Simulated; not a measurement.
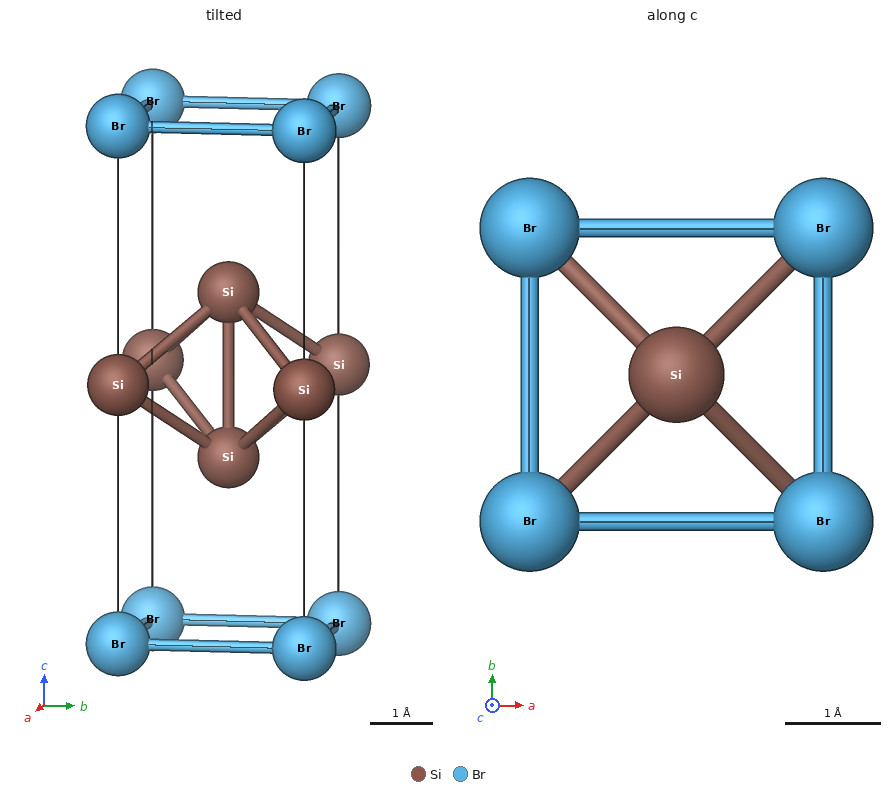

An orthographic ball-and-stick view of the structure, slightly off an axis and along the c axis. The parallelepiped is the conventional unit cell. Cell: a = 3.10 Å, b = 3.10 Å, c = 8.55 Å, α = 90.00°, β = 90.00°, γ = 90.00°.

Its origin is a structure type filled with these elements by a generator (whether the compound takes this form wasn't checked). Earlier steps of the study may have refined or changed the cell and positions. The program was used for an electronic-structure calculation on it.

### What can be read from this drawing?

It has the composition Si3Br. The symmetry is that of P4/mmm (No. 123), on a primitive tetragonal lattice. Atoms per cell: 4 (3 Si, 1 Br). Each Br has four Br in a square planar arrangement at about 3.1 Å. Si takes two kinds of site: 2h with five Si at about 2.6 to 2.7 Å; 1b with eight Si in a distorted cubic arrangement at about 2.6 Å. The bonds build Si and Br layers parallel to (001).

Run with DFT PBE, scalar-relativistic, plane waves, PAW and these settings: an energy cutoff of 420 eV, k-points about 0.13 Å⁻¹ apart, Gaussian smearing of 0.1 eV, no spin polarisation.

### What does the calculation say: metal or gapped?

A metal: bands cross the Fermi level.

### State the Bader charges by element.

Si -0.07 to +0.14 e; Br -0.22 e.

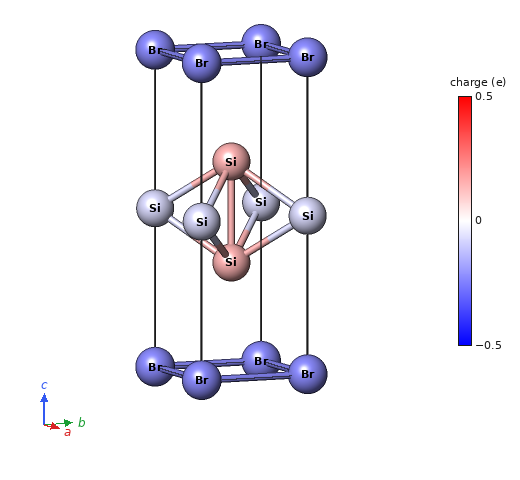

The atoms coloured by those charges. The run's cell of 4 atoms is drawn, so axes and origin can differ from the first picture.

### Is the structure relaxed at this level of theory?

Yes. All forces vanish to within 0.01 eV/Å. The pressure is 0.0 GPa, close to zero.
